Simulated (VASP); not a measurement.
# Band-edge properties of BeSe, part 3 of 7

Wanted: where the band edges of BeSe lie, how heavy the carriers are and how strain moves the gap. The start is a cell from a database of measured crystal structures.

VASP 6.6.1, plane waves and PAW; the level of theory is named at each step.

Still holding for the runs below: LASPH is switched on together with spin-orbit coupling, so the change from the scalar run holds both.

So far, least gap on mesh and path (eV): step 3 (bands on a dense mesh, LDA) 2.38; step 5 (bands with spin-orbit coupling, LDA, spin-orbit coupling) 2.23.

The database entry behind the starting cell differs from later determinations by our own check (about 1.3 % short), so it need not match the best structure at ambient conditions.

## Step 6: Effective masses with spin-orbit coupling

Level of this step: LDA, spin-orbit coupling; plane waves and PAW (Be, Se) (VASP).

The masses are taken again with the coupling, at the edges of the step before.

File INCAR:

```
SYSTEM = BeSe
PREC = Accurate
ENCUT = 400
EDIFF = 1E-08
NELM = 100
ISMEAR = 0
SIGMA = 0.02
LREAL = .FALSE.
ALGO = Normal
GGA = CA
LNONCOLLINEAR = .TRUE.
MAGMOM = 0 0 0 0 0 0
NBANDS = 20
GGA_COMPAT = .FALSE.
LASPH = .TRUE.
LSORBIT = .TRUE.
LORBIT = 11
LWAVE = .FALSE.
LCHARG = .FALSE.
KPAR = 4
```

File POSCAR:

```
BeSe
1.0
    0.0000000000      2.5350000000      2.5350000000
    2.5350000000      0.0000000000      2.5350000000
    2.5350000000      2.5350000000      0.0000000000
Be Se
1 1
Direct
    0.0000000000      0.0000000000      0.0000000000
    0.2500000000      0.2500000000      0.2500000000
```

File KPOINTS:

```
Automatic mesh
0
Gamma
10 10 10
0 0 0
```

File KPOINTS_OPT:

```
points round the band edges
26
Reciprocal
  0.0000000000   0.0000000000   0.0000000000 1
  0.5000000000   0.5000000000   0.0000000000 1
 -0.0000000000  -0.0032276622  -0.0032276622 1
  0.0000000000   0.0032276622   0.0032276622 1
 -0.0032276622   0.0000000000  -0.0032276622 1
  0.0032276622   0.0000000000   0.0032276622 1
 -0.0032276622  -0.0032276622   0.0000000000 1
  0.0032276622   0.0032276622   0.0000000000 1
 -0.0000000000  -0.0121037334  -0.0121037334 1
  0.0000000000   0.0121037334   0.0121037334 1
 -0.0121037334   0.0000000000  -0.0121037334 1
  0.0121037334   0.0000000000   0.0121037334 1
 -0.0121037334  -0.0121037334   0.0000000000 1
  0.0121037334   0.0121037334   0.0000000000 1
  0.5000000000   0.4967723378  -0.0032276622 1
  0.5000000000   0.5032276622   0.0032276622 1
  0.4967723378   0.5000000000  -0.0032276622 1
  0.5032276622   0.5000000000   0.0032276622 1
  0.4967723378   0.4967723378   0.0000000000 1
  0.5032276622   0.5032276622   0.0000000000 1
  0.5000000000   0.4878962666  -0.0121037334 1
  0.5000000000   0.5121037334   0.0121037334 1
  0.4878962666   0.5000000000  -0.0121037334 1
  0.5121037334   0.5000000000   0.0121037334 1
  0.4878962666   0.4878962666   0.0000000000 1
  0.5121037334   0.5121037334   0.0000000000 1
```

PAW data sets: Be and Se (LDA family, release 64).

On the command line:

```bash
$ mpirun -np 4 vasp_ncl
```

The log of the run:

```text
[... set-up lines as in an earlier step ...]
 entering main loop
       N       E                     dE             d eps       ncg     rms          rms(c)
[... 11 cycles as in an earlier step ...]
DAV:  12    -0.100260583329E+02    0.21993E-07   -0.13786E-07  3492   0.287E-03    0.299E-03
DAV:  13    -0.100260583343E+02   -0.14121E-08   -0.24793E-08  3516   0.987E-04
   1 F= -.10026058E+02 E0= -.10026058E+02  d E =-.784288E-15  mag=    -0.0000     0.0000    -0.0000
 Start KPOINTS_OPT (optional k-point list driver)
k-point batch [1-26\26]
       N       E                     dE             ncg
DAV:   1     0.763576858177E+03   -0.29659E+04     1040
DAV:   2    -0.418631913204E+02   -0.80544E+03     1440
DAV:   3    -0.812801550157E+02   -0.39417E+02     1360
DAV:   4    -0.814624915171E+02   -0.18234E+00     1304
DAV:   5    -0.814634131627E+02   -0.92165E-03     1232
DAV:   6    -0.814634215136E+02   -0.83510E-05     1300
DAV:   7    -0.814634216155E+02   -0.10191E-06     1256
DAV:   8    -0.814634216168E+02   -0.12880E-08     1048
```

It took 14 s on 4 MPI ranks of Intel Xeon 6975P-C (Granite Rapids), shared host; peak memory 0.9 GiB.

OUTCAR, selected parts (step 6):

```text
   NELECT =       8.0000    total number of electrons

 E-fermi :   3.9935

 k-point     1 :       0.0000    0.0000    0.0000
  band No.  band energies     occupation
    ...
      4       3.4435      1.00000
      5       3.8954      1.00000
      6       3.8954      1.00000
      7       3.8954      1.00000
      8       3.8954      1.00000
      9       8.2646      0.00000
     10       8.2646      0.00000
     11       8.6651      0.00000
     12       8.6651      0.00000
     13       8.6871      0.00000
    ...

  Total        0.1767076      0.1767076      0.1767076      0.0000000     -0.0000000     -0.0000000
  in kB        8.6896450      8.6896450      8.6896450      0.0000000     -0.0000000     -0.0000000
  external PRESSURE =       8.6896450 kB  Pullay stress =       0.0000000 kB

  FREE ENERGIE OF THE ION-ELECTRON SYSTEM (eV)
  ---------------------------------------------------
  free  energy   TOTEN  =       -10.0260583343 eV

  energy  without entropy=      -10.0260583343  energy(sigma->0) =      -10.02605833

 Spin-Orbit-Coupling matrix elements
 Ion:    1  E_soc:     -0.0000052
 Ion:    2  E_soc:     -0.0351016

 magnetization (x)
# of ion       s       p       d       tot
------------------------------------------
    1       -0.000   0.000   0.000   0.000
    2        0.000  -0.000   0.000   0.000
--------------------------------------------------
tot         -0.000   0.000   0.000   0.000

 magnetization (y)
# of ion       s       p       d       tot
------------------------------------------
    1        0.000  -0.000   0.000   0.000
    2        0.000   0.000  -0.000  -0.000
--------------------------------------------------
tot          0.000  -0.000  -0.000   0.000

 magnetization (z)
# of ion       s       p       d       tot
------------------------------------------
    1       -0.000   0.000   0.000  -0.000
    2        0.000  -0.000  -0.000  -0.000
--------------------------------------------------
tot         -0.000  -0.000  -0.000  -0.000

[... 10 parts as in an earlier step ...]

[... 8 further parts left out ...]
```

Numbers from this step:

* electronic steps: 13
* pressure: 0.8690 GPa

The spin moment in the PAW sphere vanishes on all atoms.

On-site spin-orbit energy by atom:

```csv
atom,on-site spin-orbit energy (eV)
Be1,0.0000
Se2,-0.0351
```

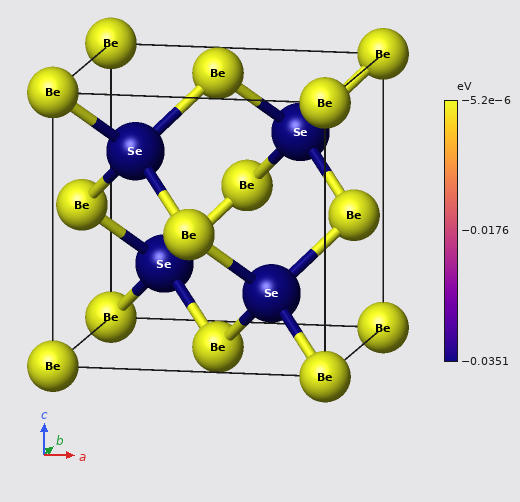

Atoms coloured by on-site spin-orbit energy. Bonds to atoms that aren't drawn are left out. Some periodic images of atoms are drawn too.

Central differences; holes have negative curvature. Effective masses along the Cartesian axes:

| edge | band from the gap | direction | step (Å⁻¹) | mass (electron masses) |
| --- | --- | --- | --- | --- |
| VBM | -1 | x | 0.008 | -0.4237 |
| VBM | -2 | x | 0.008 | -0.4237 |
| VBM | -3 | x | 0.008 | -0.2711 |
| VBM | -4 | x | 0.008 | -0.2711 |
| VBM | -1 | y | 0.008 | -0.4238 |
| VBM | -2 | y | 0.008 | -0.4238 |
| VBM | -3 | y | 0.008 | -0.2711 |
| VBM | -4 | y | 0.008 | -0.2711 |
| VBM | -1 | z | 0.008 | -0.4238 |
| VBM | -2 | z | 0.008 | -0.4238 |
| VBM | -3 | z | 0.008 | -0.2711 |
| VBM | -4 | z | 0.008 | -0.2711 |
| VBM | -1 | x | 0.03 | -0.4248 |
| VBM | -2 | x | 0.03 | -0.4248 |
| VBM | -3 | x | 0.03 | -0.2728 |
| VBM | -4 | x | 0.03 | -0.2728 |
| VBM | -1 | y | 0.03 | -0.4248 |
| VBM | -2 | y | 0.03 | -0.4248 |
| VBM | -3 | y | 0.03 | -0.2728 |
| VBM | -4 | y | 0.03 | -0.2728 |
| VBM | -1 | z | 0.03 | -0.4248 |
| VBM | -2 | z | 0.03 | -0.4248 |
| VBM | -3 | z | 0.03 | -0.2728 |
| VBM | -4 | z | 0.03 | -0.2728 |
| CBM | 1 | x | 0.008 | 0.2584 |
| CBM | 2 | x | 0.008 | 0.2539 |
| CBM | 1 | y | 0.008 | 0.2584 |
| CBM | 2 | y | 0.008 | 0.2539 |
| CBM | 1 | z | 0.008 | 0.8312 |
| CBM | 2 | z | 0.008 | 0.8312 |
| CBM | 1 | x | 0.03 | 0.257 |
| CBM | 2 | x | 0.03 | 0.2558 |
| CBM | 1 | y | 0.03 | 0.257 |
| CBM | 2 | y | 0.03 | 0.2558 |
| CBM | 1 | z | 0.03 | 0.8315 |
| CBM | 2 | z | 0.03 | 0.8315 |

(Continued in part 4 of 7.)

[Lines on the potential files, build, host, timing and source positions are cut from VASP's logs without a mark.]

[Logs are printed without paths, hosts, clocks, repeated set-up lines and the standing remarks that a program may print on its own settings, such as how far it seeks lower states.]

[Hosts, paths, dates, database ids (printed as entryN), source tags and the programs' standing remarks are cut or masked in the printed files.]

[In band tables of VASP the shares of atoms and orbitals are scaled to a sum of 1 inside the atoms' spheres.]
